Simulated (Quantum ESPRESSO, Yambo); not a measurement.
# AgBr (Fm-3m): G0W0 with Yambo, start to end, part 2 of 2

How does a plane-wave GW calculation on AgBr (Fm-3m) run from the first input to the gap?

Quantum ESPRESSO 7.5 and Yambo 5.3.0; PBE and many-body steps on it, plane waves. Known limits of the many-body steps: not at the basis limit; d shell near the gap, gap tends to lie low; no spin-orbit coupling; coarse k mesh.

So far. Step 3 (Bands along the symmetry lines): The gap is 0.672 eV, as in the run before at this level. Step 4 (Empty states on the mesh, 4×4×4 mesh, 136 bands): On this mesh the gap is 0.672 eV.

The database entry behind the starting cell differs from later determinations by our own check (about 0.6 % short of the room-temperature cell), so it need not match the best structure at ambient conditions.

### Step 5. Conversion and set-up

This step: Yambo 5.3.0; conversion and set-up on PBE, plane waves, norm-conserving pseudopotentials.

The states are converted to the many-body program's format and the q mesh is built.

On the command line:

```sh
$ (cd o/x.save; p2y > p2y.log; mv SAVE ../..); yambo > setup.log
```

What it wrote:

```text
 Yambo, version 5.3.0

 [02] CORE Variables Setup
 =========================

  [02.01] Unit cells
  ==================

  Cell kind             :  FCC
  Atoms in the cell     :  Ag  Br
  number of Ag atoms    :  1
  number of Br atoms    :  1

  List of atomic masses
  Mass of Ag    :  107.8700
  Mass of Br    :  79.90400

  List of atomic coordinates    : [cc]
  Ag1       :  0.000000  0.000000  0.000000  order 1
  Br1       :  5.423797  5.423797  5.423797  order 2

  Alat factors          :  5.423797  5.423797  5.423797 [a.u.]
  Direct lattice volume :  319.1100 [a.u.]
  Direct lattice vectors:  A[ 1 ]  A[ 2 ]  A[ 3 ]
   A[ 1 ]: -0.000000  1.000000  1.000000  [iru]
  -0.000000  5.423797  5.423797  [cc]
   A[ 2 ]:  1.000000  0.000000  1.000000  [iru]
   5.423797  0.000000  5.423797  [cc]
   A[ 3 ]:  1.000000  1.000000  0.000000  [iru]
   5.423797  5.423797  0.000000  [cc]

  Recip. lattice volume :  0.777319 [a.u.]
  Recip. lattice vectors:  B[ 1 ]  B[ 2 ]  B[ 3 ]
   B[ 1 ]: -0.500000  0.500000  0.500000  [iku]
  -0.579224  0.579224  0.579224  [cc]
   B[ 2 ]:  0.500000 -0.500000  0.500000  [iku]
   0.579224 -0.579224  0.579224  [cc]
   B[ 3 ]:  0.500000  0.500000 -0.500000  [iku]
   0.579224  0.579224 -0.579224  [cc]

  [02.02] Symmetries
  ==================

  Inversion symmetry    : yes
  Spatial inversion     : yes
  Inversion index       :  25
  K-space Time-reversal : no
  Magnetic symmetries   : no
  Group table correct   : yes
  Symmetries units      :  [cc]

   [S  1]:   1.0000     -0.32899E-17 -0.32899E-17 -0.32899E-17   1.0000      0.32899E-17  0.32899E-17  0.32899E-17   1.0000
   [S  2]:  -1.0000      0.32899E-17 -0.32899E-17  0.32899E-17  -1.0000      0.32899E-17 -0.32899E-17 -0.32899E-17   1.0000
   [S  3]:  -1.0000     -0.32899E-17  0.32899E-17  0.32899E-17   1.0000     -0.32899E-17 -0.32899E-17  0.32899E-17  -1.0000
[...]
[... 36 further rows ...]
   [S 47]: -0.32899E-17   1.0000      0.32899E-17  0.32899E-17 -0.32899E-17  -1.0000       1.0000      0.32899E-17 -0.32899E-17
   [S 48]: -0.32899E-17  -1.0000     -0.32899E-17  0.32899E-17  0.32899E-17   1.0000       1.0000     -0.32899E-17  0.32899E-17

  [02.03] Reciprocal space
  ========================

  nG shells         :  296
  nG charge         :  27317
  nG WFs            :   4210
  nC WFs            :   3479
  G-vecs. in first 29 shells:  [ Number ]
     1    9   15   27   51   59   65   89  113
    137   169   181   229   259   283   307   331   339
    387   411   459   531   537   561   609   645   701
    725   749
  ...
  Shell energy in first 29 shells:  [ mHa ]
    0.00000      503.250      671.000      1342.00      1845.25      2013.00      2684.00      3187.25      3355.00
    4026.00      4529.25      5368.00      5871.25      6039.00      6710.00      7213.25      7381.01      8052.01
[...]
BZ  K-points                                      :   64

  K/Q-points units:
  rlu = crystal or reduced units; cc = cartesian coordinates; iku = interal k-units

  K [1]          [rlu]:  0.000000  0.000000  0.000000
         WF components:   3479
  K [2]          [rlu]: -0.51475E-17 -0.51475E-17  0.25000
         WF components:   3428
  K [3]          [rlu]:  0.10295E-16  0.10295E-16 -0.50000
         WF components:   3426
  K [4]          [rlu]: -0.11010E-17  0.25000      0.25000
         WF components:   3479
  K [5]          [rlu]:  0.19239E-16  0.25000     -0.50000
         WF components:   3417
  [... 2 further k-points ...]
  K [8]          [rlu]:  0.250000 -0.500000 -0.250000
         WF components:   3400

  [02.05] Energies & Occupations
  ==============================

  [X] === General ===
  [X] Electronic Temperature                        :  0.000000  0.000000 [eV K]
  [X] Bosonic    Temperature                        :  0.000000  0.000000 [eV K]
  [X] Finite Temperature mode                       : no
  [X] El. density                                   :  0.54983E+24 [cm-3]
  [X] Fermi Level                                   :  8.244730 [eV]

  [X] === Gaps and Widths ===
  [X] Conduction Band Min                           :  0.672137 [eV]
  [X] Valence Band Max                              :  0.000000 [eV]
  [X] Filled Bands                                  :  13
  [X] Empty Bands                                   :   14  136
  [X] Direct Gap                                    :  2.604052 [eV]
  [X] Direct Gap localized at k                     :  1
  [X] Indirect Gap                                  :  0.672137 [eV]
  [X] Indirect Gap between kpts                     :  3  1
  [X] Last valence band width                       :  2.284236 [eV]
  [X] 1st conduction band width                     :  4.310377 [eV]

  E @ K [1]:  [eV]
  -90.14643 -53.66780 -53.66780 -53.66780 -15.08371  -2.79674  -2.79674  -2.79674
  -2.796081 -2.796081 -1.931915 -1.931915 -1.931915  0.672137  9.927000  9.927000
    9.92700  11.17978  11.80880  11.80880  11.80880  13.02472  13.02472  17.50216
[...]
occ @ K [1]
[...]
E @ K [2]:  [eV]
[...]
occ @ K [2]
[...]
E @ K [3]:  [eV]
[...]
occ @ K [3]
[...]
E @ K [4]:  [eV]
[...]
occ @ K [4]
[...]
E @ K [5]:  [eV]
[...]
occ @ K [5]
[...]
[... 2 further k-points ...]
  E @ K [8]:  [eV]
[...]
occ @ K [8]
[...]
0.000000  0.000000  0.000000  0.000000  0.000000  0.000000  0.000000  0.000000
   0.000000  0.000000  0.000000  0.000000  0.000000  0.000000  0.000000  0.000000

 [03] Transferred momenta grid and indexing
 ==========================================

 IBZ Q-points                                      :   8
 BZ  Q-points                                      :   64

 K/Q-points units:
 rlu = crystal or reduced units; cc = cartesian coordinates; iku = interal k-units

 Q [1]          [rlu]:  0.000000  0.000000  0.000000
 Q [2]          [rlu]:  0.11377E-17  0.11377E-17  0.25000
 Q [3]          [rlu]: -0.22755E-17 -0.22755E-17 -0.50000
[...]
Q [7]          [rlu]:  0.22019E-17 -0.50000     -0.50000
 Q [8]          [rlu]:  0.250000 -0.500000 -0.250000

  [03.01] X indexes
  =================

   [03.01.01] Sigma indexes
   ========================

 [06] Game Over & Game summary
```

### Step 6. Screening and self-energy, 4×4×4 mesh, 136 bands, screening to 142.9 eV

Now the one-shot GW correction: screening in the RPA, then the self-energy of the levels asked for.

This step: G0W0 on PBE, plane waves, norm-conserving pseudopotentials.

File gw1.in:

```
HF_and_locXC
gw0
dyson
ppa
em1d
rim_cut
RandQpts= 1000000
RandGvec= 1 RL
EXXRLvcs= 74 Ry
VXCRLvcs= 296 Ry
Chimod= "HARTREE"
% BndsRnXp
 1 | 136 |
%
NGsBlkXp= 10.5 Ry
% LongDrXp
 1 | 1 | 1 |
%
% GbndRnge
 1 | 136 |
%
DysSolver= "n"
ExtendOut
PPAPntXp= 27.21138 eV
% QPkrange
 3 | 3 | 12 | 15 |
 1 | 1 | 12 | 15 |
%
```

On the command line:

```sh
$ OMP_NUM_THREADS=1 mpirun -n 4 yambo -F gw1.in -J gw1 -C gw1 > gw1.log
```

What it wrote:

```text
 Yambo, version 5.3.0

 [02] CORE Variables Setup
 =========================

  [... cell, symmetries and grids as in the set-up ...]

  [02.05] Energies & Occupations
  ==============================

  [X] === General ===
  [X] Electronic Temperature                        :  0.000000  0.000000 [eV K]
  [X] Bosonic    Temperature                        :  0.000000  0.000000 [eV K]
  [X] Finite Temperature mode                       : no
  [X] El. density                                   :  0.54983E+24 [cm-3]
  [X] Fermi Level                                   :  8.244730 [eV]

  [X] === Gaps and Widths ===
  [X] Conduction Band Min                           :  0.672137 [eV]
  [X] Valence Band Max                              :  0.000000 [eV]
  [X] Filled Bands                                  :  13
  [X] Empty Bands                                   :   14  136
  [X] Direct Gap                                    :  2.604052 [eV]
  [X] Direct Gap localized at k                     :  1
  [X] Indirect Gap                                  :  0.672137 [eV]
  [X] Indirect Gap between kpts                     :  3  1
  [X] Last valence band width                       :  2.284236 [eV]
  [X] 1st conduction band width                     :  4.310377 [eV]

 [03] Transferred momenta grid and indexing
 ==========================================

 IBZ Q-points                                      :   8
 BZ  Q-points                                      :   64

 K/Q-points units:
 rlu = crystal or reduced units; cc = cartesian coordinates; iku = interal k-units

 Q [1]          [rlu]:  0.000000  0.000000  0.000000
 Q [2]          [rlu]:  0.11377E-17  0.11377E-17  0.25000
 Q [3]          [rlu]: -0.22755E-17 -0.22755E-17 -0.50000
 Q [4]          [rlu]: -0.11010E-17  0.25000      0.25000
 Q [5]          [rlu]:  0.15016E-16  0.25000      0.50000
 Q [6]          [rlu]: -0.22755E-17  0.25000     -0.25000
 Q [7]          [rlu]:  0.22019E-17 -0.50000     -0.50000
 Q [8]          [rlu]:  0.250000 -0.500000 -0.250000

 [04] Coloumb potential Random Integration (RIM)
 ===============================================

  [04.01] RIM initialization
  ==========================

  * Diagonal components only detected *

  8 x (sBL volume)        :  0.097165 [a.u.]
  sBZ random points       :  1000000
  Points outside the sBZ  :   7968281
  RL volume               :  0.777319 [a.u.]
  Integrated volume       :  0.780413 [a.u.]

  [04.02] RIM integrals
  =====================

  Gamma point sphere radius             :  0.083391 [a.u.]
  Points outside the sphere             :   800476
  [Int_sBZ(q=0) 1/q^2]*(Vol_sBZ)^(-1/3) =:  7.776341
                                 should be <:  7.795600

  Summary of Coulomb integrals for non-metallic bands |Q|[au] RIM/Bare

  Q [1] 0.100000E-4 0.997530 * Q [2] 0.250811 1.068455
  Q [4] 0.289612 1.066792 * Q [6] 0.409573 1.029758
  Q [5] 0.480267 1.022667 * Q [3] 0.501623 1.020719
  Q [7] 0.579224 1.017590 * Q [8] 0.647592 1.014588

 [05] Dipoles
 ============

  [05.01] Setup: observables and procedures
  =========================================

 [06] Dynamic Dielectric Matrix (PPA)
 ====================================

 [WR./gw1//ndb.pp]---------------------------------------------------------------
  Brillouin Zone Q/K grids (IBZ/BZ)                :    8   64    8   64
  RL vectors                                       :   4279 [WF]
  Coulomb cutoff potential                         : none
  Electronic Temperature                           :  0.000000 [K]
  Bosonic    Temperature                           :  0.000000 [K]
  PPA    diel. fun.  energies                      : Perdew, Burke & Ernzerhof(X)+Perdew, Burke & Ernzerhof(C)
  wavefunctions                                    : Perdew, Burke & Ernzerhof(X)+Perdew, Burke & Ernzerhof(C)
  Global Gauge                                     : length
  X matrix size                                    :  181
  X band range                                     :    1  136
  X e/h energy range                               : -1.000000 -1.000000 [eV]
  X Time ordering                                  : R
  X Hxc Kernel                                     : HARTREE
  X Drude frequency                                :  0.000000  0.000000
  X poles                                          :  100.0000 [o/o]
  RL vectors in the sum                            :   4279
  [r,Vnl] included                                 : yes
  Field direction                                  :  0.577350E-5  0.577350E-5  0.577350E-5
  BZ energy Double Grid                            : no
  BZ energy DbGd points                            : 0
  BZ Q point size factor                           : -1.000000
  X Optical Averaged directions                    : none

 [07] Local Exchange-Correlation + Non-Local Fock
 ================================================

 [VXC] Plane waves :  27317
 [EXS] Plane waves :   3527

 QP @ state[ 1 ] K range:  1  1
 QP @ state[ 1 ] b range:  12  15
 QP @ state[ 2 ] K range:  3  3
 QP @ state[ 2 ] b range:  12  15

 [xc] Functional : Perdew, Burke & Ernzerhof(X)+Perdew, Burke & Ernzerhof(C)
 [xc] LIBXC used to calculate xc functional
  PP Number of Atomic Species                      :  2
  NLCC RL compoments                               :  27317
  PP Number of Atomic Species                      :  2
  NLCC RL compoments                               :  27317

 [xc] E_xc :  -16.63987 [Ha]
      E_xc :  -33.27974 [Ry]

  Local XC kind (lXC) : Perdew, Burke & Ernzerhof(X)+Perdew, Burke & Ernzerhof(C)
  Non-Local XC kind (nlXC) : Hartree-Fock

  Corrections @ K [1] :  [eV]
 <12|nlXC|12> = -16.64841  0.83774E-17 <12|lXC|12> = -13.22152 -0.47204E-16
 <13|nlXC|13> = -16.64827  0.10130E-16 <13|lXC|13> = -13.22152  0.18882E-15
 <14|nlXC|14> = -6.572430 -0.24536E-17 <14|lXC|14> = -10.60462 -0.10027E-19
 <15|nlXC|15> = -6.577278  0.16310E-17 <15|lXC|15> = -11.43058 -0.47201E-16

  Corrections @ K [3] :  [eV]
 <12|nlXC|12> = -24.02059  0.98457E-17 <12|lXC|12> = -19.82564 -0.19472E-15
 <13|nlXC|13> = -24.02060  0.20577E-16 <13|lXC|13> = -19.82564  0.47201E-16
 <14|nlXC|14> = -4.814695 -0.29350E-17 <14|lXC|14> = -8.807985 -0.47199E-16
 <15|nlXC|15> = -7.304298 -0.13560E-17 <15|lXC|15> = -13.32792  0.14158E-15

 [08] Dyson equation: Newton solver
 ==================================

  [08.01] G0W0 (W PPA)
  ====================

  [  GW  ] Bands range     :    1  136
  [GW/PPA] G damping       :  0.100000 [eV]

  QP @ state[ 1 ] K range:  1  1
  QP @ state[ 1 ] b range:  12  15
  QP @ state[ 2 ] K range:  3  3
  QP @ state[ 2 ] b range:  12  15

   Sc/G bands                                       :    1  136
   Sc/G damping                                     :  0.100000 ev
   Sc bands terminator                              : no
   Sx RL components                                 :   3527

   QP @ state[ 1 ] K range                          :  1  1
   QP @ state[ 1 ] b range                          :  12  15
   QP @ state[ 2 ] K range                          :  3  3
   QP @ state[ 2 ] b range                          :  12  15
   GF energies kind                                 : Perdew, Burke & Ernzerhof(X)+Perdew, Burke & Ernzerhof(C)
   GF WF`s kind                                     : Perdew, Burke & Ernzerhof(X)+Perdew, Burke & Ernzerhof(C)
   Xs energies kind                                 : Perdew, Burke & Ernzerhof(X)+Perdew, Burke & Ernzerhof(C)
   Xs WF`s kind                                     : Perdew, Burke & Ernzerhof(X)+Perdew, Burke & Ernzerhof(C)

 [11] Game Over & Game summary
```

This step gave:

```yaml
g0w0_gap_on_the_points_computed: 1.629 eV
starting_gap_on_the_mesh: 0.6721 eV
k_of_the_valence_top: 0, 0, -0.5
k_of_the_conduction_bottom: 0, 0, 0
least_direct_g0w0_gap_on_the_computed_points: 3.756 eV
z_at_the_valence_top: 0.8001
z_at_the_conduction_bottom: 0.8273
```

The gap on the mesh goes from 0.67 eV to 1.63 eV, a correction of +0.96 eV.

Limits: finite bands, cutoff and mesh; d shell near the gap, gap tends to lie low; no spin-orbit coupling; coarse k mesh. v1 is the top filled band, c1 the lowest empty one. Levels before and after the correction, in eV, zero at the valence-band top of each column:

```
           conduction bottom  valence top
Kohn-Sham               0.67         0.00
     G0W0               1.63         0.00
```

```
                      level  energy (eV)
Kohn-Sham           Γ v2-v1       -1.932
Kohn-Sham              Γ c1        0.672
Kohn-Sham              Γ c2        9.927
Kohn-Sham  (0 0 -0.5) v2-v1        0.000
Kohn-Sham     (0 0 -0.5) c1        3.739
Kohn-Sham     (0 0 -0.5) c2        6.595
     G0W0           Γ v2-v1       -2.128
     G0W0              Γ c1        1.629
     G0W0              Γ c2       11.053
     G0W0  (0 0 -0.5) v2-v1        0.000
     G0W0     (0 0 -0.5) c1        4.533
     G0W0     (0 0 -0.5) c2        8.052
```

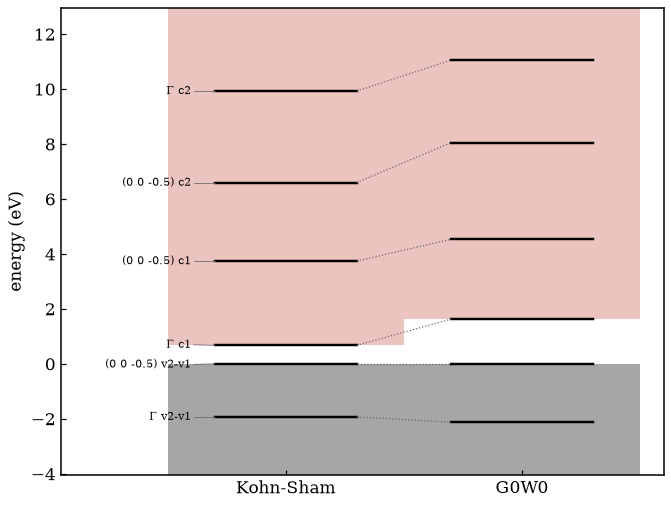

Levels before and after the correction. Shaded: valence and conduction bands.

### Step 7. Where the time went

Times are wall times on the hardware named with each run, good to a factor of about two.

```
                          step   time  memory (GiB)
                  ground state  5.3 s          0.25
bands along the symmetry lines  4.8 s          0.22
      empty states on the mesh    9 s          0.36
```

### Step 8. Summary of results

| Property | Result |
| --- | --- |
| PBE gap | 0.67 eV, indirect |
| G0W0 gap on the mesh | 1.63 eV |
| GW settings | 4×4×4 mesh, 136 bands, screening to 142.9 eV, Godby-Needs plasmon pole |
| known limits | not at the basis limit; d shell near the gap, gap tends to lie low; no spin-orbit coupling; coarse k mesh |

**Reading.** G0W0 moves the gap on the mesh from 0.67 eV to 1.63 eV (+0.96 eV), with Z of 0.80 and 0.83 at the edges. Only 2 of the mesh's irreducible points were corrected, so a valley elsewhere could overtake. The dearest step here is «screening and self-energy». Bands and cutoff are finite, so the gap is not at the basis limit. The miss can reach some tenths of an eV and take either sign; the mesh is an error of its own. In the G0W0 run levels were corrected at 2 k points alone, so a gap called «on the mesh» is the least over those, and an edge elsewhere would be missed. The 4×4×4 mesh is coarse for this cell, which bears on the long-range parts of exchange and screening. A d shell, filled or nearly so, lies near the gap. One-shot GW converges very slowly in bands there, not always from below, and on a semilocal start the gap tends to come out low; starts rich in exact exchange can overshoot instead. The many-body steps are scalar-relativistic: spin-orbit coupling is not in them.

[Paths, hosts, dates, memory and timing lines, banners, echoed tables and standing remarks are left out of the program output.]

[Logs are printed without paths, hosts, clocks, repeated set-up lines and the standing remarks that a program may print on its own settings, such as how far it seeks lower states.]

[Runs of the session that timed out or met a known fault of the program may be left out.]

[Hosts, paths, dates, database ids (printed as entryN), source tags and the programs' standing remarks are cut or masked in the printed files.]
